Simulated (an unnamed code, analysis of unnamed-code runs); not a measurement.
# Zn3SbN3 (Cm), Zn_i hop between interstitial places: barriers by charge state

Aim: compare the barrier of one jump in Zn3SbN3 (Cm) across charge states. The case: Zn_i hop between interstitial places, in a cell of 56 host atoms with 1 Zn put in.

Calculated with analysis of the unnamed code runs 0.2.0; migration barriers of one hop by charge state from climbing-image bands, PBEsol; no image-charge correction, which largely cancels along a path.

### 1. Set-up

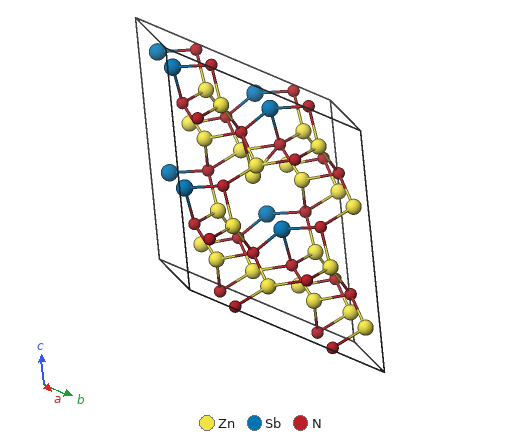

Start, viewed slightly off an axis; zinc yellow, antimony blue, nitrogen red. Some periodic images of atoms are drawn too.

The cell holds 57 atoms: 25 Zn, 8 Sb and 24 N. Its edges and angles: a = 9.402 Å, b = 9.402 Å, c = 11.075 Å, α = 114.5°, β = 114.5°, γ = 88.1°. It derives from Zn3SbN3 (space group Cm). Nearest the centre at fractional (0.309, 0.393, 0.095): Zn57 at 0.94 Å, Zn16 at 2.01 Å, Zn8 at 2.02 Å, Sb11 at 2.44 Å, N20 at 2.63 Å, N12 at 2.71 Å, N7 at 2.75 Å, N21 at 2.80 Å.

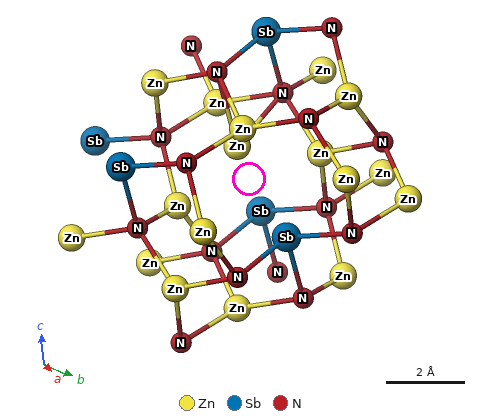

The atoms within 5 Å of the centre. A ring marks the middle of the ideal hop wherever no atom is near it.

As a file:

```xyz
57
Lattice="6.7597 -6.5343 0.0061 6.7597 6.5343 0.0061 -6.3964 0.0000 9.0407" Properties=species:S:1:pos:R:3 pbc="T T T"
Zn   -0.4041    0.0000    3.9840
Zn    1.6064   -1.4483    2.1727
Zn    1.6064    1.4483    2.1727
Sb    3.1510    0.0000    4.5261
N    -0.0531    1.7319    3.1623
N    -0.0531   -1.7319    3.1623
N     1.4415    0.0000    0.8548
Zn   -3.6023    0.0000    8.5043
Zn   -1.5918   -1.4483    6.6930
Zn   -1.5918    1.4483    6.6930
Sb   -0.0471    0.0000    9.0464
N    -3.2513    1.7319    7.6827
N    -3.2513   -1.7319    7.6827
N    -1.7566    0.0000    5.3751
Zn    2.9758    3.2672    3.9871
Zn    4.9862    1.8189    2.1758
Zn    4.9862    4.7155    2.1758
Sb    6.5309    3.2672    4.5292
N     3.3267    4.9991    3.1654
N     3.3267    1.5352    3.1654
N     4.8214    3.2672    0.8578
Zn   -0.2224    3.2672    8.5074
Zn    1.7880    1.8189    6.6961
Zn    1.7880    4.7155    6.6961
Sb    3.3327    3.2672    9.0495
N     0.1286    4.9991    7.6857
N     0.1286    1.5352    7.6857
N     1.6232    3.2672    5.3782
Zn    2.9758   -3.2672    3.9871
Zn    4.9862   -4.7155    2.1758
Zn    4.9862   -1.8189    2.1758
Sb    6.5309   -3.2672    4.5292
N     3.3267   -1.5352    3.1654
N     3.3267   -4.9991    3.1654
N     4.8214   -3.2672    0.8578
Zn   -0.2224   -3.2672    8.5074
Zn    1.7880   -4.7155    6.6961
Zn    1.7880   -1.8189    6.6961
Sb    3.3327   -3.2672    9.0495
N     0.1286   -1.5352    7.6857
N     0.1286   -4.9991    7.6857
N     1.6232   -3.2672    5.3782
Zn    6.3557    0.0000    3.9901
Zn    8.3661   -1.4483    2.1788
Zn    8.3661    1.4483    2.1788
Sb    9.9108    0.0000    4.5322
N     6.7066    1.7319    3.1684
N     6.7066   -1.7319    3.1684
N     8.2013    0.0000    0.8609
Zn    3.1575    0.0000    8.5105
Zn    5.1679   -1.4483    6.6992
Zn    5.1679    1.4483    6.6992
Sb    6.7126    0.0000    9.0526
N     3.5084    1.7319    7.6888
N     3.5084   -1.7319    7.6888
N     5.0031    0.0000    5.3812
Zn    3.7657    0.0000    1.5349
```

The cell's shortest repeat is 9.4 Å.

### 2. The bands

Climbing-image bands with the unnamed code at one point at (¼, ¼, ¼), on 1 × NVIDIA GB200 with 32 threads of Arm Neoverse V2, shared host:

| charge | moment (μB) | images | iterations | energies along the band (eV) | time |
| --- | --- | --- | --- | --- | --- |
| +2 | 0 | 5 | 7 | 0.00, 0.18, 0.55, 0.81, 0.90, 0.89, 0.87 | 15 s |
| 0 | 0 | 5 | 5 | 0.00, 0.08, 0.33, 0.62, 0.86, 0.95, 0.93 | 10 s |

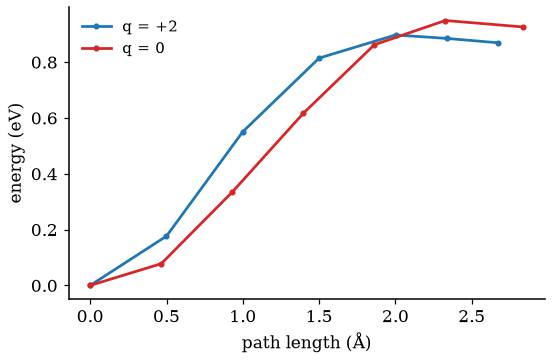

Energy along the path, by charge.

### 3. Barriers and rates

Arrhenius rates with an assumed prefactor of 1e13 per second. The hop rate by temperature:

| temperature (K) | charge +2 (1/s) | charge +0 (1/s) |
| --- | --- | --- |
| 200 | 2.4e-10 | 1.2e-11 |
| 300 | 0.00840 | 0.00113 |
| 400 | 49.3 | 11.0 |
| 600 | 2.9e5 | 1.1e5 |
| 800 | 2.2e7 | 1.0e7 |
| 1000 | 3.0e8 | 1.6e8 |

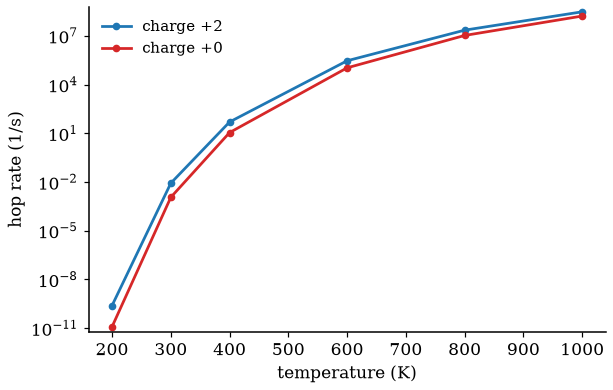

Hop rate, plotted against temperature.

### 4. Results

| Quantity | Value |
| --- | --- |
| barrier at charge plus 2 | 0.90 eV |
| barrier at charge 0 | 0.95 eV |

**Reading.** The barrier is lowest at charge +2 (0.90 eV) and highest at 0 (0.95 eV). No image-charge correction is applied. The order of the top as a saddle was not checked for all atoms, so a bent path could be lower. Keep in mind: one k-point off the zone centre stands for the whole zone; spin–orbit coupling, which can matter with heavy atoms, is left out.

[Logs are printed without paths, hosts, clocks, repeated set-up lines and the standing remarks that a program may print on its own settings, such as how far it seeks lower states.]

[Hosts, paths, dates, database ids (printed as entryN), source tags and the programs' standing remarks are cut or masked in the printed files.]
